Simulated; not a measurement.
# ThTi2O6 (C2/m) (108 atoms): atom by atom

The starting structure: ThTi2O6, space group C2/m, structure from the Crystallography Open Database, 1 x 3 x 2 conventional cells; every coordinate displaced by a Gaussian of 0.01 Å.

Calculated values (Kohn-Sham DFT, PBE, PAW (set soft_2), plane waves; cutoff 420 eV, Γ point, gaussian smearing of 0.05 eV) for the frame at 75 fs of a trajectory (instantaneous temperature 271 K).

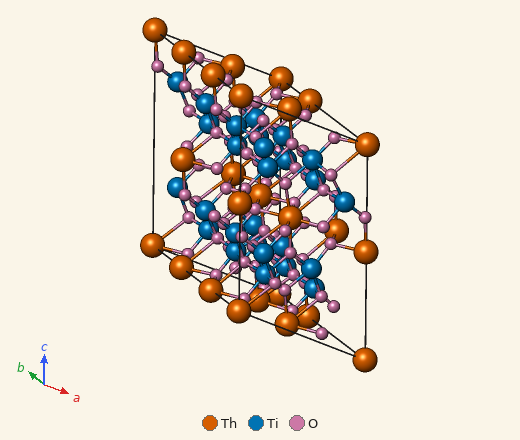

The structure (thorium orange, titanium blue, oxygen pink). Bonds to atoms that aren't drawn are left out. Some periodic images of atoms are drawn too.

Cell vectors (Å):

```
9.822 0.000 0.000
0.000 11.472 0.000
-6.788 0.000 12.327
```

Positions (Å):

```
1 Th 9.805 0.015 0.010
2 Th 4.839 1.907 0.025
3 Ti 6.726 11.429 2.368
4 Ti -0.250 0.025 3.852
5 Ti 1.786 1.864 2.401
6 Ti 4.617 1.876 3.731
7 O 6.160 1.874 2.369
8 O 0.127 1.940 3.729
9 O 1.428 11.458 2.394
10 O 5.031 11.425 3.885
11 O 8.492 11.352 1.975
12 O -2.046 0.275 4.283
13 O 3.572 1.875 1.919
14 O 2.774 1.940 4.154
15 O 6.130 0.009 0.560
16 O 0.427 0.020 5.603
17 O 1.212 1.877 0.519
18 O 5.124 1.939 5.575
19 Th -3.400 0.070 6.181
20 Th 1.592 1.861 6.170
21 Ti 3.371 11.466 8.565
22 Ti -3.662 11.461 9.890
23 Ti -1.513 1.875 8.539
24 Ti 1.239 1.954 9.946
25 O 2.912 1.915 8.480
26 O -3.259 1.887 10.004
27 O -1.997 11.421 8.500
28 O 1.611 0.003 9.803
29 O 5.226 0.024 8.135
30 O -5.551 11.347 10.355
31 O 0.204 1.925 8.011
32 O -0.557 2.047 10.394
33 O 2.846 0.085 6.666
34 O -3.111 11.424 11.706
35 O -2.251 1.938 6.806
36 O 1.874 1.844 11.711
37 Th -6.716 3.843 12.287
38 Th 4.769 5.774 0.123
39 Ti 6.733 3.787 2.373
40 Ti -0.201 3.793 3.788
41 Ti 1.714 5.718 2.455
42 Ti 4.594 5.666 3.762
43 O 6.220 5.681 2.371
44 O 0.043 5.743 3.749
45 O 1.366 3.862 2.314
46 O 5.099 3.860 3.743
47 O 8.512 3.676 1.772
48 O -2.073 3.867 4.264
49 O 3.534 5.784 2.007
50 O 2.783 5.523 4.255
51 O 6.015 3.800 0.579
52 O 0.303 3.763 5.588
53 O 1.251 5.803 0.622
54 O 5.266 5.736 5.565
55 Th 6.355 3.825 6.128
56 Th 1.441 5.628 6.160
57 Ti 3.321 3.808 8.571
58 Ti -3.579 3.818 9.915
59 Ti -1.598 5.746 8.507
60 Ti 1.117 5.768 10.052
61 O 2.928 5.702 8.490
62 O -3.335 5.777 9.869
63 O -1.981 3.830 8.559
64 O 1.625 3.868 9.933
65 O 5.130 3.764 8.068
66 O -5.454 3.765 10.400
67 O 0.230 5.660 8.103
68 O -0.661 5.790 10.478
69 O 2.677 3.814 6.773
70 O -3.054 3.795 11.701
71 O -2.165 5.740 6.738
72 O 1.919 5.774 11.709
73 Th -6.745 7.730 12.316
74 Th -1.833 9.603 12.285
75 Ti 6.763 7.611 2.373
76 Ti -0.271 7.661 3.774
77 Ti 1.826 9.558 2.460
78 Ti 4.639 9.490 3.719
79 O 6.429 9.515 2.401
80 O 0.135 9.584 3.753
81 O 1.403 7.649 2.470
82 O 5.024 7.674 3.851
83 O 8.513 7.587 1.869
84 O -2.093 7.708 4.202
85 O 3.738 9.570 1.925
86 O 2.837 9.591 4.211
87 O 6.052 7.622 0.603
88 O 0.314 7.564 5.521
89 O 1.253 9.537 0.590
90 O 5.211 9.610 5.647
91 Th -3.350 7.720 6.173
92 Th 1.614 9.504 6.199
93 Ti 3.326 7.569 8.469
94 Ti -3.658 7.693 9.880
95 Ti -1.574 9.523 8.508
96 Ti 1.301 9.526 9.833
97 O 2.884 9.543 8.487
98 O -3.220 9.584 9.892
99 O -2.054 7.673 8.460
100 O 1.606 7.620 9.926
101 O 5.151 7.545 8.055
102 O -5.517 7.800 10.390
103 O 0.179 9.237 8.027
104 O -0.537 9.621 10.352
105 O 2.757 7.619 6.641
106 O -3.031 7.741 11.686
107 O -2.174 9.664 6.682
108 O 1.917 9.582 11.693
```

Q: Give the force on every atom.

Columns: atom, fx, fy, fz (forces in eV/Å).

```
1 0.590 -0.698 -0.023
2 0.428 -0.236 -0.611
3 0.911 0.016 0.099
4 -2.126 -0.022 0.032
5 0.948 0.389 -0.927
6 -0.758 -0.493 0.809
7 -0.025 0.264 0.659
8 0.923 -0.745 -0.618
9 -0.874 0.210 0.669
10 0.879 0.854 -1.467
11 0.559 0.212 -0.154
12 0.423 -0.526 -0.383
13 0.109 0.058 0.112
14 -0.010 0.069 0.059
15 0.125 0.131 0.798
16 -0.507 -0.783 -0.788
17 0.228 0.203 1.240
18 0.095 0.195 -0.871
19 -0.504 -0.818 -0.680
20 0.654 0.767 0.165
21 0.785 0.441 -0.439
22 -1.221 0.090 0.507
23 0.088 0.214 -0.135
24 -1.248 -0.116 0.276
25 -0.663 -0.343 1.173
26 0.814 -0.028 -1.001
27 -0.140 1.078 1.031
28 0.643 -0.079 -0.626
29 -0.965 0.080 0.133
30 0.328 0.283 -0.218
31 0.300 -0.188 0.585
32 0.162 -0.416 -0.272
33 0.040 -1.448 1.194
34 0.161 0.263 -0.107
35 0.079 0.233 0.340
36 -0.289 0.698 -0.902
37 0.089 0.011 0.084
38 0.561 -0.194 -0.764
39 1.189 0.011 -0.854
40 -2.999 0.498 0.208
41 1.340 0.442 -0.654
42 -0.790 0.648 0.917
43 -0.191 0.539 0.538
44 1.057 -0.721 -0.677
45 -0.812 -1.058 0.938
46 0.147 -1.177 -0.335
47 -0.627 0.221 1.275
48 0.733 -0.255 -1.268
49 0.515 0.120 0.006
50 -0.211 0.188 0.094
51 0.240 0.280 1.081
52 -0.075 -0.085 -0.993
53 -0.192 -0.231 0.292
54 -0.276 0.303 -0.780
55 0.429 0.345 0.141
56 0.662 1.030 0.329
57 1.532 0.218 -0.288
58 -1.929 -0.035 -0.212
59 1.048 -0.554 -0.333
60 -0.866 -0.189 -0.431
61 -0.444 0.765 0.730
62 0.865 -0.315 -0.320
63 -0.726 0.036 0.918
64 0.801 -0.696 -0.435
65 -0.135 0.109 0.459
66 0.107 0.163 -0.514
67 -0.567 0.257 0.594
68 0.257 0.054 -0.235
69 0.163 -0.060 0.345
70 -0.355 0.713 -0.320
71 -0.022 0.026 0.556
72 -0.178 -0.255 -0.039
73 0.272 -0.878 -0.230
74 0.114 -0.592 -0.262
75 0.662 -0.099 -0.285
76 -1.425 0.141 0.310
77 1.419 -0.238 -1.077
78 -0.524 0.601 1.124
79 -1.029 0.595 0.665
80 0.702 0.001 -0.349
81 -0.687 0.554 0.638
82 0.663 -0.722 -0.962
83 0.155 -0.050 0.352
84 0.107 -0.127 -0.139
85 -0.941 -0.041 0.571
86 -0.614 -0.203 -0.091
87 0.195 0.079 0.718
88 0.309 0.832 -0.143
89 0.198 0.561 1.332
90 0.132 -0.588 -0.818
91 -0.473 -0.199 -0.701
92 -0.087 0.497 -0.357
93 1.495 -0.490 0.185
94 -1.906 -0.166 0.795
95 1.044 0.445 -0.199
96 -2.012 0.266 1.177
97 -0.624 0.039 0.078
98 0.601 -0.377 -0.822
99 -0.621 -0.227 0.783
100 0.804 0.340 -0.866
101 -0.637 0.232 0.447
102 0.720 -0.292 -1.036
103 0.984 0.615 0.015
104 0.396 0.009 -0.535
105 -0.030 -0.208 1.039
106 -0.414 -0.665 -0.700
107 0.315 -0.718 0.759
108 -0.548 0.118 -1.132
```

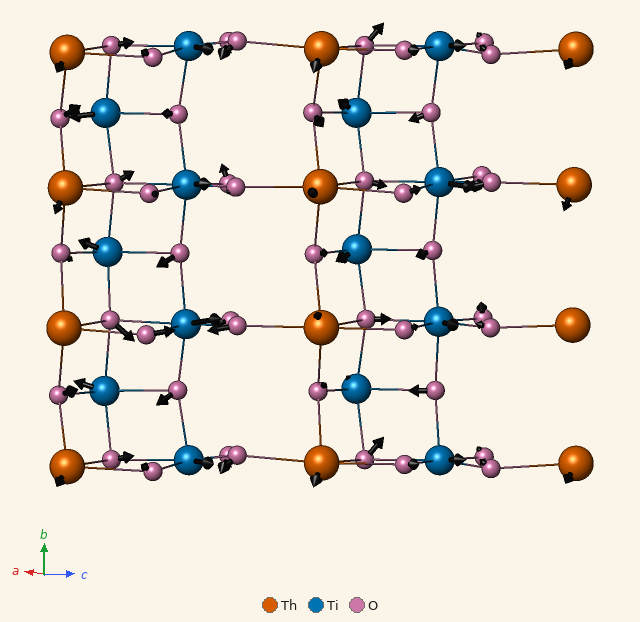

The forces as arrows, the longest 3.05 eV/Å. Drawn is a slice 4 Å thick, seen along the normal of the bc plane.

The main run has no spin polarisation, so moments on Ti can't form in it, and no Hubbard term. Only the Γ point is sampled, in a cell whose shortest periodic width is 9 Å.

The r.m.s. force component is 0.663 eV/Å; the longest force, 3.05 eV/Å, acts on Ti40. The energy lies 2.3 meV/atom above that of the first step of this run.

Measured cost: 38 min on 4 threads of Arm Neoverse V1, shared host (dynamics of 150 steps, PBE, ThTi2O6, 108 atoms, k-mesh 1×1×1, cutoff 420 eV).

[Logs are printed without paths, hosts, clocks, repeated set-up lines and the standing remarks that a program may print on its own settings, such as how far it seeks lower states.]

[Hosts, paths, dates, database ids (printed as entryN), source tags and the programs' standing remarks are cut or masked in the printed files.]
